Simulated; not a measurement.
# Geometry relaxation of W$_{2}$Si$_{5}$

- system: W$_{2}$Si$_{5}$ (slab, 7 atoms in the cell)
- method: DFT, PBE, plane waves, PAW, PAW set soft_1, no spin polarisation

The structure derives from an entry of the Crystallography Open Database. The input holds or restrains some coordinates. Forces given for the steps count only the free coordinates.

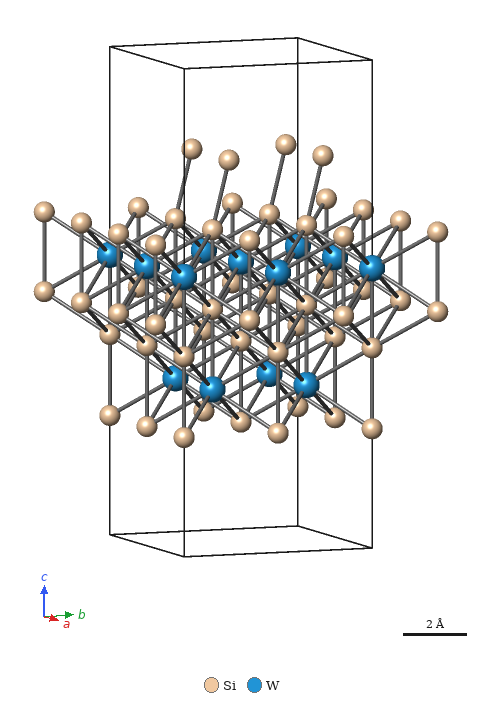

Fig. 1: The starting structure (ball-and-stick view of the 2 × 2 repeat of the cell, with the vacuum cut short, seen slightly off an axis; bonded neighbours outside the cell are drawn too). An atom can appear more than once, as a periodic image.

Summary

```json
{"quantity": "outcome", "value": "converged under the restraints of the input"}
{"quantity": "electrons treated", "value": "48"}
{"quantity": "free energy", "value": "−23949.0363 eV"}
{"quantity": "Fermi energy", "value": "3.718 eV"}
{"quantity": "gap on the k-point mesh", "value": "none (metallic)"}
{"quantity": "final volume", "value": "228.77 Å³"}
{"quantity": "largest force (length of the vector) at the end, held atoms and coordinates included", "value": "0.703 eV/Å"}
{"quantity": "hardware", "value": "1 thread of Arm Neoverse V2, 24 GiB of memory available, shared host"}
{"quantity": "wall time", "value": "58 s"}
{"quantity": "peak memory", "value": "0.54 GiB"}
```

Notes

Settings chosen away from the usual ones: kpoints.mp_grid.grid set to [12, 12, 1] (from [8, 8, 1]); basis.ecutwfc removed. Spin–orbit coupling is left out, which matters for W.

The input
```yaml
crystal:
  lattice:
    - [3.2292919635, 0.0, 0.0]
    - [0.0, 3.2292919635, 0.0]
    - [0.0, 0.0, 21.9372962601]
  atoms:
    - { symbol: Si, position: [0.0, 0.0, 0.1823378758] }
    - { symbol: W, position: [0.5, 0.5, 0.2416639886] }
    - { symbol: Si, position: [0.0, 0.0, 0.3009901014] }
    - { symbol: Si, position: [0.5, 0.5, 0.3590107496] }
    - { symbol: W, position: [0.0, 0.0, 0.4178382285] }
    - { symbol: Si, position: [0.5, 0.5, 0.4757786072] }
    - { symbol: Si, position: [0.625, 0.625, 0.5790851116] }
kpoints:
  mp_grid: { grid: [12, 12, 1] }
hamiltonian:
  xc: pbe
  pseudopotentials: { kind: paw, paw: { folder: soft_1 } }
scf:
  occupations: { method: gaussian, width: 0.1 }
output:
  forces: true
  eigenvalues: true
relax:
  adjacent_minimum: "off"
  f_tol: 0.025
  max_steps: 16
  constraints: [{ sites: [0, 1, 2, 3, 4, 5] }, { sites: [6], fix: xy }]
efield:
  axis: 3
  dipole_correction: true
  ramp_width: 0.04
```

Launched with:
```bash
dft run input.yaml --threads 1 --pin off --max-ram 3072MiB --backend cpu --events-out ev --progress --plain --runs-dir out
```

What the program printed
```
Engine: dft, aarch64-unknown-linux-gnu
Pseudopotentials: kind: paw
Pseudopotential: Si, paw, valence charge 4, recommended cutoff 420 eV (normal), [file]
Pseudopotential: W, paw, valence charge 14, recommended cutoff 420 eV (normal), [file]
Functional definition: PBE
  parameter kappa = 0.804
  parameter beta = 0.06672455060314922
  exchange = pbe_x(kappa = kappa, mu = beta*pi^2/3)
  correlation = pbe_c(beta = beta)
Crystal: 7 atoms, lattice volume = 228.769 Å³
Basis set: ecut = 420 eV, 4497 PW (Γ), exchange–correlation on 48×48×300 points (8 copies of the dense FFT grid, shifted against one another)
Bands: 31, of which v1, the nominal top of the filled ones, is band 24 counted from 1 (23 counted from 0)
Symmetry: 2 space group operations
Space group: Cm (ITA 8), of the structure as read, at distance tolerance 6.1e-5 Å
k-points: 43 of 144 (time reversal used)
Non-local potential: Si, projectors of the file, l = 0: 2, l = 1: 2, l = 2: 1
Non-local potential: W, projectors of the file, l = 0: 3, l = 1: 2, l = 2: 2, l = 3: 1
PAW form: soft (Blöchl's): semilocal exchange-correlation on the pseudo side does not see the compensation charge
PAW one-centre angular grid: Si, 110 points (default); XC on 64 Gauss nodes
PAW one-centre angular grid: W, 590 points (default); XC on 64 Gauss nodes
Initial density: superposition of atomic densities (neutral atoms: chi_scale 0, normalization atom)
Initial wavefunctions: pseudopotential atomic-orbital guess
Functional: x = pbe(κ = 0.804, μ = 0.2195149727645171), c = pbe(β = 0.06672455060314922)
SCF iter   1: F=—  HF=-23950.943998 eV  |F-HF|=—  |Δ(HF+E_count)|=         —  Δρ=3.15e-2  dr2=2.35e1  ethr=3.10e-3  p=0.000 e·Å  D=1.14e-7 V/Å  ΔV_dip=-0.00 eV  dr2_dipole=1.89e0  V_vac-E_F(+/−)=6.80/6.80 eV  ⟨swp⟩=11.3  Hψ=8854  notcnv=0
efield: sawtooth ramp at fractional position 0.8607 (placed from the atoms, in the widest stretch of the axis that holds none; the zero of the levels goes with the place), width 0.0400; the density the first Hamiltonian is built on has a dipole p = 0.000 e·Å; the dipole correction subtracts the counter field D = 1.14e-7 V/Å, which shifts the + side's vacuum level by -0.00 eV against the − side's; the planar-averaged density in the ramp window peaks in size at 2.7e-7 e/Å³
preconditioner: auto → LDOS  [metal: Δε(μ)=0.074 eV  Ē_g=6.878 eV  σ=0.100 eV  W_gap=0.39  n_scr=34 (ndim 8)  ℏωp=13.9 eV  f_vac=0.429  D(μ)=1.19/eV (n_scr^D=6)  β→1.0]
SCF iter   2: F=—  HF=-23954.730246 eV  |F-HF|=—  |Δ(HF+E_count)|=    3.79e0  Δρ=4.35e-2  dr2=1.10e2  ethr=3.10e-3  p=0.110 e·Å  D=8.73e-2 V/Å  ΔV_dip=-1.92 eV  dr2_dipole=1.70e1  V_vac-E_F(+/−)=1.47/3.38 eV  ⟨swp⟩=8.0  Hψ=4416  notcnv=0  defer=73  recentre
SCF iter   3: F=—  HF=-23949.379584 eV  |F-HF|=—  |Δ(HF+E_count)|=    5.35e0  Δρ=1.58e-2  dr2=5.38e0  ethr=3.10e-3  p=-0.048 e·Å  D=-3.77e-2 V/Å  ΔV_dip=0.83 eV  dr2_dipole=1.48e0  V_vac-E_F(+/−)=6.08/5.25 eV  ⟨swp⟩=6.1  Hψ=4162  notcnv=0  defer=75
SCF iter   4: F=—  HF=-23949.042659 eV  |F-HF|=—  |Δ(HF+E_count)|=   3.37e-1  Δρ=3.53e-3  dr2=9.14e-2  ethr=3.10e-3  p=-0.034 e·Å  D=-2.71e-2 V/Å  ΔV_dip=0.60 eV  dr2_dipole=4.37e-2  V_vac-E_F(+/−)=5.23/4.64 eV  ⟨swp⟩=3.2  Hψ=2102  notcnv=0  defer=84
SCF iter   5: F=—  HF=-23949.036866 eV  |F-HF|=—  |Δ(HF+E_count)|=   5.79e-3  Δρ=1.12e-3  dr2=1.89e-2  ethr=1.91e-4  p=-0.033 e·Å  D=-2.60e-2 V/Å  ΔV_dip=0.57 eV  dr2_dipole=1.64e-3  V_vac-E_F(+/−)=5.09/4.52 eV  ⟨swp⟩=2.5  Hψ=2311  notcnv=0  defer=83
SCF iter   6: F=—  HF=-23949.036002 eV  |F-HF|=—  |Δ(HF+E_count)|=   8.64e-4  Δρ=3.47e-4  dr2=3.51e-4  ethr=3.95e-5  p=-0.034 e·Å  D=-2.71e-2 V/Å  ΔV_dip=0.60 eV  dr2_dipole=5.53e-5  V_vac-E_F(+/−)=5.11/4.51 eV  ⟨swp⟩=2.4  Hψ=1801  notcnv=0  defer=82
SCF iter   7: F=—  HF=-23949.036157 eV  |F-HF|=—  |Δ(HF+E_count)|=   1.55e-4  Δρ=1.10e-4  dr2=6.13e-5  ethr=7.31e-7  p=-0.034 e·Å  D=-2.70e-2 V/Å  ΔV_dip=0.59 eV  dr2_dipole=1.22e-5  V_vac-E_F(+/−)=5.11/4.52 eV  ⟨swp⟩=3.0  Hψ=2769  notcnv=0  defer=82
SCF iter   8: F=-23949.036158 eV  HF=-23949.036170 eV  |F-HF|=1.17e-5  |Δ(HF+E_count)|=   1.31e-5  Δρ=2.97e-5  dr2=9.23e-6  ethr=3.26e-8  p=-0.034 e·Å  D=-2.69e-2 V/Å  ΔV_dip=0.59 eV  dr2_dipole=5.58e-6  V_vac-E_F(+/−)=5.11/4.52 eV  ⟨swp⟩=19.0  Hψ=8573  notcnv=0
SCF 1 converged in 8 iterations: F = -23949.036158 eV  dr2 = 9.23e-6
  greatest PAW one-centre occupation: 0.999 electrons in one spin orbital (limit 2), on the W atom at site 4 (counted from 0), in its partial waves of l = 0
relax step   1: F+E_penalty+E_count = -23949.03615825 eV  Δ(F+E_penalty+E_count) = +0.000e0 eV  max|allowed force component| = 3.615e-2 eV/Å  Δτ_max = 0.0000 Å  (8 SCF iters, dr2 threshold 1.56e-5 eV, accepted)
Initial density: handed on by an earlier stage of this run
Initial wavefunctions: those handed on with the density
iter 1 solved again at ethr=5.11e-8 eV; its pass at ethr=3.10e-3 eV (dr2=2.45e-5 eV) is discarded
SCF iter   1: F=—  HF=-23949.036230 eV  |F-HF|=—  |Δ(HF+E_count)|=         —  Δρ=7.36e-5  dr2=2.52e-5  ethr=5.11e-8  p=-0.034 e·Å  D=-2.69e-2 V/Å  ΔV_dip=0.59 eV  dr2_dipole=1.75e-6  V_vac-E_F(+/−)=5.11/4.52 eV  ⟨swp⟩=2.6  Hψ=4340  notcnv=0
efield: sawtooth ramp at fractional position 0.8607 (handed on by an earlier solve), width 0.0400; the density the first Hamiltonian is built on has a dipole p = -0.034 e·Å; the dipole correction subtracts the counter field D = -2.69e-2 V/Å, which shifts the + side's vacuum level by +0.59 eV against the − side's; the planar-averaged density in the ramp window peaks in size at 1.3e-6 e/Å³
preconditioner: auto → LDOS  [metal: Δε(μ)=0.036 eV  Ē_g=6.572 eV  σ=0.100 eV  W_gap=0.20  n_scr=34 (ndim 8)  ℏωp=13.9 eV  f_vac=0.438  D(μ)=3.20/eV (n_scr^D=10)  β→1.0]
SCF iter   2: F=—  HF=-23949.036251 eV  |F-HF|=—  |Δ(HF+E_count)|=   2.15e-5  Δρ=2.64e-5  dr2=9.89e-6  ethr=5.11e-8  p=-0.034 e·Å  D=-2.70e-2 V/Å  ΔV_dip=0.59 eV  dr2_dipole=1.80e-6  V_vac-E_F(+/−)=5.11/4.52 eV  ⟨swp⟩=2.0  Hψ=1887  notcnv=0
SCF iter   3: F=—  HF=-23949.036251 eV  |F-HF|=—  |Δ(HF+E_count)|=   4.83e-7  Δρ=7.20e-6  dr2=4.23e-7  ethr=2.06e-8  p=-0.034 e·Å  D=-2.69e-2 V/Å  ΔV_dip=0.59 eV  dr2_dipole=1.45e-7  V_vac-E_F(+/−)=5.11/4.52 eV  ⟨swp⟩=2.5  Hψ=1841  notcnv=0
SCF iter   4: F=—  HF=-23949.036251 eV  |F-HF|=—  |Δ(HF+E_count)|=   3.49e-8  Δρ=4.10e-6  dr2=1.59e-7  ethr=2.08e-10  p=-0.034 e·Å  D=-2.70e-2 V/Å  ΔV_dip=0.59 eV  dr2_dipole=3.06e-8  V_vac-E_F(+/−)=5.11/4.52 eV  ⟨swp⟩=10.5  Hψ=7138  notcnv=0
SCF iter   5: F=-23949.036251 eV  HF=-23949.036251 eV  |F-HF|=1.85e-8  |Δ(HF+E_count)|=   4.22e-9  Δρ=1.87e-6  dr2=2.24e-8  ethr=2.08e-10  p=-0.034 e·Å  D=-2.70e-2 V/Å  ΔV_dip=0.59 eV  dr2_dipole=4.36e-9  V_vac-E_F(+/−)=5.11/4.52 eV  ⟨swp⟩=4.4  Hψ=4309  notcnv=0
SCF 2 converged in 5 iterations: F = -23949.036251 eV  dr2 = 2.24e-8
relax step   2: F+E_penalty+E_count = -23949.03625103 eV  Δ(F+E_penalty+E_count) = -9.278e-5 eV  max|allowed force component| = 1.263e-2 eV/Å  Δτ_max = 0.0033 Å  (5 SCF iters, accepted)
```

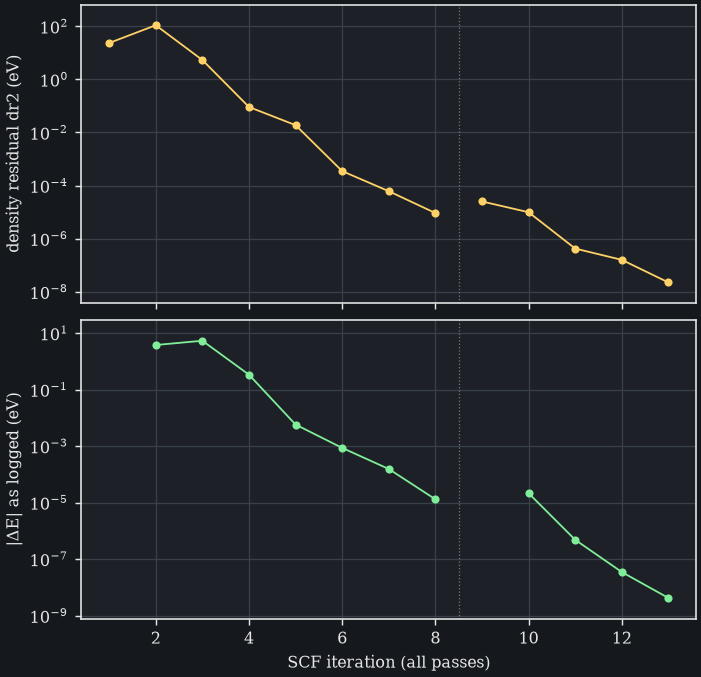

Fig. 2: Convergence of the self-consistent field: density residual dr2 and size of the energy change against the SCF iteration. The dotted lines part the SCF passes of the relaxation: geometry steps, rejected trials and re-solves on a re-selected basis. The passes take 8 and 5 iterations.

```
SCF converged after 5 iterations
Free energy (F): -23949.036251 eV
Harris-Foulkes:  -23949.036251 eV  (|F-HF|=1.85e-8)
Internal energy: -23949.020238 eV  (E = F + TS)
E sigma→0 (E₀):  -23949.028245 eV
Entropy (-TS):   -0.016013 eV (-2.288 meV/atom)
Fermi energy:    3.718496 eV
Dipole field:    D = -0.026872 V/Å  (p = -0.033974 e·Å, saw-weighted, corrected)
Work function:   Φ+ = 5.1111 eV   Φ− = 4.5216 eV
Levels:          The Fermi level and band energies are counted from a zero that moves with the ramp; work functions are not
--- Per-component energies (eV) ---
  E_band       = -714.002922
  E_kinetic    = 1050.789105
  E_local      = -28476.243390  (includes V_loc(G=0)·N_el)
  E_nonlocal   = 60.557098
  E_hartree    = 13842.496448
  E_xc         = -818.782902
  E_vxc        = -702.933548  (∫ρ·V_xc dr)
  E_paw        = -19711.412432  (= ΣΔE_a)
  E_vpaw       = -330.311990  (= ΣTr[D̂ρ^β])
  E_aug_tail   = 0.000474  (compensation charges beyond the density's cutoff)
  E_efield     = 0.000456  (sawtooth field / dipole correction)
  E_vefield    = -0.854887  (∫n·V_field dr)
  E_ewald      = 10103.574904
  E_smearing   = -0.016013  (= −TS)
  E_closure    = -0.000000  (closes the sum)
  Σ components = -23949.036251   (vs F -23949.036251, Δ=0.00e0)
--- Forces (eV/Å), atoms counted from 1 ---
  atom   1  Si    -0.00833726    -0.00833726     0.33043083
  atom   2  W      0.02266322     0.02266322    -0.11728098
  atom   3  Si     0.01674585     0.01674585    -0.30125213
  atom   4  Si    -0.03670233    -0.03670233    -0.13094637
  atom   5  W      0.12255671     0.12255671    -0.48520174
  atom   6  Si    -0.08997447    -0.08997447     0.69160613
  atom   7  Si    -0.02694425    -0.02694425     0.01262972
  max |Σ_I F_I| component: 1.45e-5 eV/Å
--- Band table (eV; the first three rows and the last of 43) ---
  k-point 0: bands = ["-69.9590", "-69.9032", "-34.2205", "-34.1826", "-34.1824", "-34.1583", "-34.1355", "-34.1349", "-9.4896", "-7.5802", "-6.0827", "-4.5783", "-2.2239", "-1.0412", "0.3396", "0.6342", "1.5298", "1.5322", "1.8055", "2.9693", "3.1624", "3.2041", "4.5827", "4.6060", "4.6852", "4.7049", "4.7186", "6.3163", "6.3292", "7.2451", "7.5909"]
  k-point 1: bands = ["-69.9586", "-69.9028", "-34.2189", "-34.1963", "-34.1812", "-34.1596", "-34.1463", "-34.1339", "-9.3820", "-7.4642", "-6.0078", "-4.4961", "-2.2025", "-0.9722", "0.1614", "0.6314", "1.2628", "1.5839", "1.7332", "2.8738", "3.1398", "3.2497", "3.8719", "4.0723", "4.4903", "4.7943", "5.5228", "5.9376", "6.8634", "6.9417", "7.4590"]
  k-point 2: bands = ["-69.9573", "-69.9015", "-34.2341", "-34.2146", "-34.1900", "-34.1777", "-34.1497", "-34.1302", "-9.0642", "-7.1262", "-5.7876", "-4.2603", "-2.2118", "-0.8026", "-0.5190", "0.5036", "1.0373", "1.5992", "1.7137", "2.4738", "3.0030", "3.1244", "3.1966", "3.5033", "4.3427", "4.7626", "5.5534", "5.8158", "6.3065", "7.4910", "7.5756"]
  k-point 42: bands = ["-69.9452", "-69.8894", "-34.3572", "-34.3569", "-34.3152", "-34.3105", "-34.1762", "-34.1102", "-5.4544", "-5.3010", "-2.6948", "-2.6897", "-2.3638", "-1.6358", "-1.0660", "-0.2058", "-0.1156", "0.1567", "0.1968", "1.6589", "1.7677", "1.7890", "2.0793", "3.2184", "3.3074", "4.4713", "4.8318", "6.5356", "6.8421", "6.8768", "7.1065"]
--- Relaxed structure (2 steps of the walk, 2 accepted, 0 SCFs on fresh bases) ---
  F+E_penalty+E_count = -23949.03625103 eV   max|allowed force component| = 1.263e-2 eV/Å
  atoms:
    - { symbol: Si, position: [0.0, 0.0, 0.1823378758] }
    - { symbol: W, position: [0.5, 0.5, 0.2416639886] }
    - { symbol: Si, position: [0.0, 0.0, 0.3009901014] }
    - { symbol: Si, position: [0.5, 0.5, 0.3590107496] }
    - { symbol: W, position: [0.0, 0.0, 0.4178382285] }
    - { symbol: Si, position: [0.5, 0.5, 0.4757786072] }
    - { symbol: Si, position: [0.625, 0.625, 0.5792338302585317] }
```

Trajectory as extended XYZ (Å, eV, eV/Å), 2 frames, from step=1 to step=2
```
7
Lattice="3.2293 0.0000 0.0000 0.0000 3.2293 0.0000 0.0000 0.0000 21.9373" Properties=species:S:1:pos:R:3:forces:R:3 step=1 energy=-23949.03616
Si    0.0000    0.0000    4.0000   -0.0084  -0.0084   0.3300
W     1.6146    1.6146    5.3015    0.0228   0.0228  -0.1162
Si    0.0000    0.0000    6.6029    0.0168   0.0168  -0.3009
Si    1.6146    1.6146    7.8757   -0.0368  -0.0368  -0.1315
W     0.0000    0.0000    9.1662    0.1227   0.1227  -0.4849
Si    1.6146    1.6146   10.4373   -0.0947  -0.0947   0.6680
Si    2.0183    2.0183   12.7036   -0.0223  -0.0223   0.0362
7
Lattice="3.2293 0.0000 0.0000 0.0000 3.2293 0.0000 0.0000 0.0000 21.9373" Properties=species:S:1:pos:R:3:forces:R:3 step=2 energy=-23949.03625
Si    0.0000    0.0000    4.0000   -0.0083  -0.0083   0.3304
W     1.6146    1.6146    5.3015    0.0227   0.0227  -0.1173
Si    0.0000    0.0000    6.6029    0.0167   0.0167  -0.3013
Si    1.6146    1.6146    7.8757   -0.0367  -0.0367  -0.1309
W     0.0000    0.0000    9.1662    0.1226   0.1226  -0.4852
Si    1.6146    1.6146   10.4373   -0.0900  -0.0900   0.6916
Si    2.0183    2.0183   12.7068   -0.0269  -0.0269   0.0126
```
